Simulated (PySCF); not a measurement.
# Nitrosyl fluoride (NOF): electronic excitations at several levels of theory, part 1 of 2

How much do the electronic excitations of Nitrosyl fluoride (NOF) (`O=NF`) depend on the level of theory, and what does each level cost?

The runs use PySCF 2.14.0, with density-fitted response routines of our own; the level of theory stands in each step. All values are computed, except where a source is named. Atoms count from 0, in the outputs and in this text.

**The experiment to reproduce.**

NIST CCCBDB Release 22 (SRD 101), experimental dipoles reports, for the gas: dipole moment 1.81 D.

The runs below are set against these values where they give the same quantity.

## Step 1: The molecule as given

3 atoms, charge 0, multiplicity 1; geometry from: GFN2-xTB. The atoms were then displaced at random by about 0.01 Å, so the start is not that level's minimum.

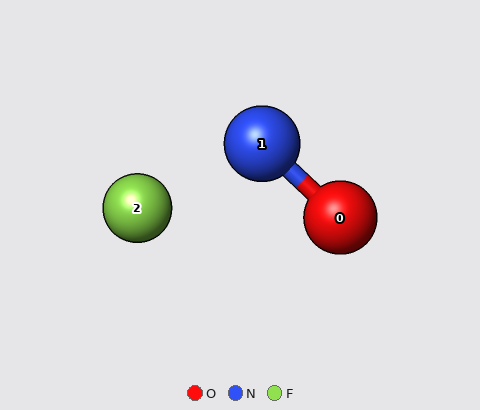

As it starts; oxygen red, nitrogen blue, fluorine green, atoms numbered.

## Step 2: Relaxing the molecule at PBE0-D3(BJ)/def2-SVP

The job: settings as JSON, then the geometry in Å.

```
{"job": {"xc": "PBE0", "basis": "def2-SVP", "d3": "d3bj", "grid": 1, "shake": 0.01, "kind": "geom"}, "charge": 0, "multiplicity": 1}
O     -0.984020    -0.310300     0.001180
N     -0.163590     0.472530    -0.013640
F      1.153630    -0.197170    -0.006720
```

Run with:

```
$ OMP_NUM_THREADS=1 python probes_run.py task.json out
```

This one command runs all jobs of the session in turn.

Log:

```text
step   0  E = -229.29604501  max force = 0.010346
step   1  E = -229.26702760  max force = 0.274634
step   2  E = -229.29185282  max force = 0.076565
step   3  E = -229.29570179  max force = 0.027600
step   4  E = -229.29631850  max force = 0.003181
step   5  E = -229.29634223  max force = 0.001834
step   6  E = -229.29635097  max force = 0.001225
step   7  E = -229.29635238  max force = 0.000431
step   8  E = -229.29635270  max force = 0.000076
optimisation converged
```

It took 3.3 s on 1 thread of Intel Xeon Platinum 8559C, shared host; peak memory 0.26 GiB.

Step by step: (the energy doesn't fall at every step)

```
step  energy from step 0 (eV)  largest force component (eV/Å)
   0                   0.0000                          0.5320
   1                   0.7896                         14.1223
   2                   0.1141                          3.9371
   3                   0.0093                          1.4192
   4                  -0.0074                          0.1636
   5                  -0.0081                          0.0943
   6                  -0.0083                          0.0630
   7                  -0.0084                          0.0222
   8                  -0.0084                          0.0039
```

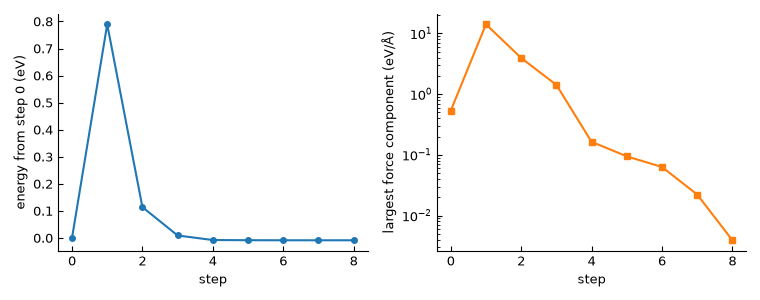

Energy and largest force along the relaxation.

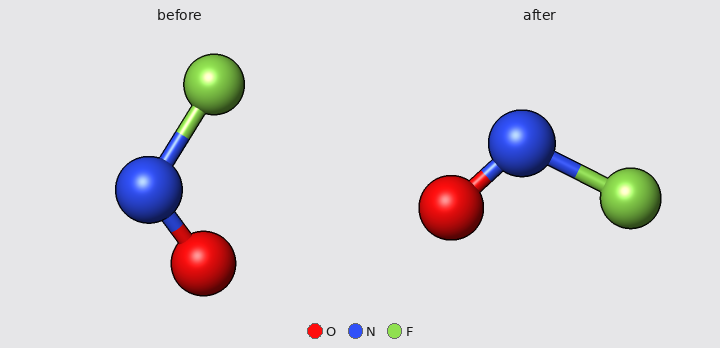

Before and after, at one scale.

Distances of close pairs at the start and the end, largest changes first:

```
 bond  before (Å)  after (Å)  change (Å)
N1–F2       1.478      1.450      -0.027
O0–N1       1.134      1.136      +0.002
```

The final coordinates are the input of the step that follows.

```
                         at the end point                   value
  point group (found at 0.08 Å tolerance)                      Cs
rotational constants (GHz, main isotopes)  99.265, 12.469, 11.078
                        dipole moment (D)                    0.98
```

## Step 3: Ultraviolet spectrum: PBE0/def2-SVP

The job: settings as JSON, then the geometry in Å.

```
{"job": {"kind": "uv", "xc": "PBE0", "basis": "def2-SVP"}, "charge": 0, "multiplicity": 1}
O     -0.397837     0.898890    -0.288985
N      0.454740     0.175679    -0.085348
F     -0.055311    -1.108456     0.355604
```

With the program's defaults for keys left out, this is: TDDFT PBE0/def2-SVP, vertical, gas phase, core orbitals frozen in the response.

Log:

```text
coarse grid: 3240 points
cycle   1  E = -229.1091525119  dE =  4.969e-01  |g| = 9.073e-01  |ddm| = 2.105e+00
cycle   2  E = -228.6117222897  dE =  4.974e-01  |g| = 1.916e+00  |ddm| = 1.620e+00
cycle   3  E = -229.2611076366  dE = -6.494e-01  |g| = 1.321e-01  |ddm| = 1.137e+00
cycle   4  E = -229.2591427800  dE =  1.965e-03  |g| = 1.715e-01  |ddm| = 2.089e-01
cycle   5  E = -229.2645207874  dE = -5.378e-03  |g| = 9.176e-03  |ddm| = 1.086e-01
cycle   6  E = -229.2645379767  dE = -1.719e-05  |g| = 9.065e-04  |ddm| = 7.248e-03
cycle   7  E = -229.2645384160  dE = -4.393e-07  |g| = 3.506e-04  |ddm| = 1.820e-03
final grid: 33808 points
cycle   8  E = -229.2957316637  dE =  1.260e-05  |g| = 1.116e-02  |ddm| = 1.152e-02
cycle   9  E = -229.2956323081  dE =  9.936e-05  |g| = 2.596e-02  |ddm| = 2.136e-02
cycle  10  E = -229.2957533242  dE = -1.210e-04  |g| = 1.842e-03  |ddm| = 1.574e-02
cycle  11  E = -229.2957539197  dE = -5.955e-07  |g| = 1.386e-04  |ddm| = 1.257e-03
cycle  12  E = -229.2957539238  dE = -4.047e-09  |g| = 3.485e-05  |ddm| = 1.536e-04
cycle  13  E = -229.2957539241  dE = -2.872e-10  |g| = 9.888e-06  |ddm| = 3.517e-05
converged SCF energy = -229.2957539241

Static polarisability (au): isotropic 10.982, principal 6.345 8.529 18.073

Singlet excitations
state   eV       nm        f      main configurations
  1   3.9520    313.7   0.00285   H->L 0.99
  2   5.9859    207.1   0.00057   H-1->L 0.99
  3   6.9518    178.3   0.00778   H-2->L 0.81, H->L+1 0.19
  4   9.5387    130.0   0.02264   H-1->L+1 0.85, H->L+1 0.12
  5   9.6515    128.5   0.00186   H-3->L 0.94
  6   9.9321    124.8   0.00032   H-2->L+1 0.96
  7  10.4743    118.4   0.20439   H->L+1 0.52, H-4->L 0.19, H-2->L 0.11
  8  10.8537    114.2   0.00262   H-5->L 0.98
  9  12.2179    101.5   0.19949   H-4->L 0.59, H-3->L+1 0.21, H->L+1 0.08
 10  14.0232     88.4   0.00076   H-4->L+1 0.95

Triplet excitations (Tamm-Dancoff, eV): 2.7262 5.5032 5.5377 6.5267
```

Wall time 0.81 s (1 thread of Intel Xeon Platinum 8559C, shared host); peak memory 0.27 GiB.

The orbitals next to the gap, with their largest atomic shares:

```
orbital      eV                      atoms
 HOMO−3  -15.35  N1 43 %, O0 43 %, F2 14 %
 HOMO−2  -11.68           F2 83 %, O0 16 %
 HOMO−1  -11.34   F2 84 %, O0 11 %, N1 5 %
   HOMO   -9.48  O0 39 %, N1 32 %, F2 30 %
   LUMO   -3.08   N1 56 %, O0 38 %, F2 6 %
 LUMO+1    1.08  N1 55 %, F2 31 %, O0 14 %
 LUMO+2    9.63           N1 67 %, O0 30 %
```

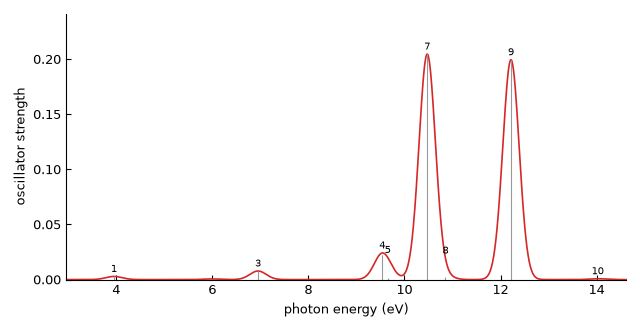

Absorption spectrum from the 10 singlet states computed; above the last one it falls off for lack of states. Lines are broadened to a width of 0.40 eV (Gaussian).

Ground-state properties from the same run:

```
           property  computed  measured
  dipole moment (D)      0.98      1.81
polarisability (Å³)      1.63         –
 HOMO–LUMO gap (eV)      6.41         –
      −ε(HOMO) (eV)      9.48         –
```

Measured: gas; NIST CCCBDB Release 22 (SRD 101), experimental dipoles.

## Step 4: Excited states and response: PBE0/def2-TZVP

The job: settings as JSON, then the geometry in Å.

```
{"job": {"kind": "uv", "xc": "PBE0", "basis": "def2-TZVP"}, "charge": 0, "multiplicity": 1}
O     -0.397837     0.898890    -0.288985
N      0.454740     0.175679    -0.085348
F     -0.055311    -1.108456     0.355604
```

Level: TDDFT PBE0/def2-TZVP, vertical, gas phase, core orbitals frozen in the response.

Log:

```text
coarse grid: 3240 points
cycle   1  E = -229.4380925833  dE =  5.065e-01  |g| = 8.924e-01  |ddm| = 1.642e+00
cycle   2  E = -228.9581902268  dE =  4.799e-01  |g| = 1.961e+00  |ddm| = 1.155e+00
cycle   3  E = -229.5777046194  dE = -6.195e-01  |g| = 1.026e-01  |ddm| = 7.892e-01
cycle   4  E = -229.5757107457  dE =  1.994e-03  |g| = 1.513e-01  |ddm| = 1.203e-01
cycle   5  E = -229.5795622294  dE = -3.851e-03  |g| = 1.202e-02  |ddm| = 7.059e-02
cycle   6  E = -229.5795846729  dE = -2.244e-05  |g| = 2.025e-03  |ddm| = 6.278e-03
cycle   7  E = -229.5795857610  dE = -1.088e-06  |g| = 6.454e-04  |ddm| = 2.147e-03
final grid: 33808 points
cycle   8  E = -229.5809235445  dE =  1.912e-06  |g| = 1.141e-02  |ddm| = 1.347e-02
cycle   9  E = -229.5808177978  dE =  1.057e-04  |g| = 2.734e-02  |ddm| = 1.607e-02
cycle  10  E = -229.5809442931  dE = -1.265e-04  |g| = 1.617e-03  |ddm| = 1.212e-02
cycle  11  E = -229.5809446980  dE = -4.049e-07  |g| = 3.272e-04  |ddm| = 8.184e-04
cycle  12  E = -229.5809447166  dE = -1.860e-08  |g| = 4.633e-05  |ddm| = 1.859e-04
cycle  13  E = -229.5809447171  dE = -4.252e-10  |g| = 1.370e-05  |ddm| = 4.104e-05
converged SCF energy = -229.5809447171

Static polarisability (au): isotropic 13.758, principal 8.862 11.368 21.044

Singlet excitations
state   eV       nm        f      main configurations
  1   4.0582    305.5   0.00226   H->L 0.99
  2   6.1216    202.5   0.00036   H-1->L 0.99
  3   7.0189    176.6   0.00654   H-2->L 0.81, H->L+1 0.19
  4   9.4939    130.6   0.04090   H-1->L+1 0.80, H->L+1 0.17
  5   9.6761    128.1   0.00143   H-3->L 0.92
  6   9.8941    125.3   0.00120   H-2->L+1 0.94
  7  10.1376    122.3   0.23413   H->L+1 0.51, H-1->L+1 0.15, H-4->L 0.14
  8  10.9064    113.7   0.00235   H-5->L 0.98
  9  11.9478    103.8   0.18213   H-4->L 0.64, H-3->L+1 0.15
 10  13.1908     94.0   0.01533   H->L+2 0.94

Triplet excitations (Tamm-Dancoff, eV): 2.8734 5.6171 5.6642 6.5165
```

It took 1.9 s on 1 thread of Intel Xeon Platinum 8559C, shared host; peak memory 0.34 GiB.

Key values: HOMO -9.73 eV, LUMO -3.21 eV; lowest singlet 4.06 eV.

## Step 5: TDDFT and polarisability: PBE0/aug-cc-pVDZ

The job: settings as JSON, then the geometry in Å.

```
{"job": {"kind": "uv", "xc": "PBE0", "basis": "aug-cc-pVDZ"}, "charge": 0, "multiplicity": 1}
O     -0.397837     0.898890    -0.288985
N      0.454740     0.175679    -0.085348
F     -0.055311    -1.108456     0.355604
```

Method: TDDFT PBE0/aug-cc-pVDZ, vertical, gas phase, core orbitals frozen in the response.

Log:

```text
coarse grid: 3240 points
cycle   1  E = -229.3815815351  dE =  5.112e-01  |g| = 8.418e-01  |ddm| = 3.015e+00
cycle   2  E = -228.9407055539  dE =  4.409e-01  |g| = 1.821e+00  |ddm| = 2.590e+00
cycle   3  E = -229.5156480518  dE = -5.749e-01  |g| = 7.953e-02  |ddm| = 1.767e+00
cycle   4  E = -229.5145885258  dE =  1.060e-03  |g| = 1.118e-01  |ddm| = 1.743e-01
cycle   5  E = -229.5167997736  dE = -2.211e-03  |g| = 1.494e-02  |ddm| = 1.118e-01
cycle   6  E = -229.5168377787  dE = -3.801e-05  |g| = 2.281e-03  |ddm| = 1.650e-02
cycle   7  E = -229.5168391678  dE = -1.389e-06  |g| = 4.297e-04  |ddm| = 4.420e-03
final grid: 33808 points
cycle   8  E = -229.5186788278  dE =  8.066e-06  |g| = 1.033e-02  |ddm| = 2.714e-02
cycle   9  E = -229.5185917501  dE =  8.708e-05  |g| = 2.438e-02  |ddm| = 3.233e-02
cycle  10  E = -229.5186971482  dE = -1.054e-04  |g| = 1.803e-03  |ddm| = 2.310e-02
cycle  11  E = -229.5186977178  dE = -5.696e-07  |g| = 6.757e-05  |ddm| = 1.696e-03
cycle  12  E = -229.5186977190  dE = -1.158e-09  |g| = 3.156e-05  |ddm| = 1.271e-04
cycle  13  E = -229.5186977192  dE = -2.304e-10  |g| = 8.431e-06  |ddm| = 5.469e-05
converged SCF energy = -229.5186977192

Static polarisability (au): isotropic 15.858, principal 10.930 13.645 23.000

Singlet excitations
state   eV       nm        f      main configurations
  1   4.0688    304.7   0.00190   H->L 0.99
  2   6.1099    202.9   0.00025   H-1->L 0.99
  3   6.9956    177.2   0.00554   H-2->L 0.80, H->L+1 0.19
  4   9.3592    132.5   0.08083   H-1->L+1 0.65, H->L+1 0.27
  5   9.6435    128.6   0.00159   H->L+2 0.95
  6   9.6690    128.2   0.00038   H-3->L 0.79, H-2->L+1 0.18
  7   9.8081    126.4   0.00294   H-2->L+1 0.79, H-3->L 0.18
  8   9.8391    126.0   0.23440   H->L+1 0.43, H-1->L+1 0.27, H-2->L 0.09
  9  10.6797    116.1   0.04607   H->L+3 0.97
 10  10.7485    115.4   0.02789   H->L+4 0.99

Triplet excitations (Tamm-Dancoff, eV): 2.8873 5.6207 5.6551 6.4629
```

It took 1.5 s on 1 thread of Intel Xeon Platinum 8559C, shared host; peak memory 0.34 GiB.

In short: HOMO -9.83 eV, LUMO -3.32 eV; lowest singlet 4.07 eV.

(Continued in part 2 of 2.)
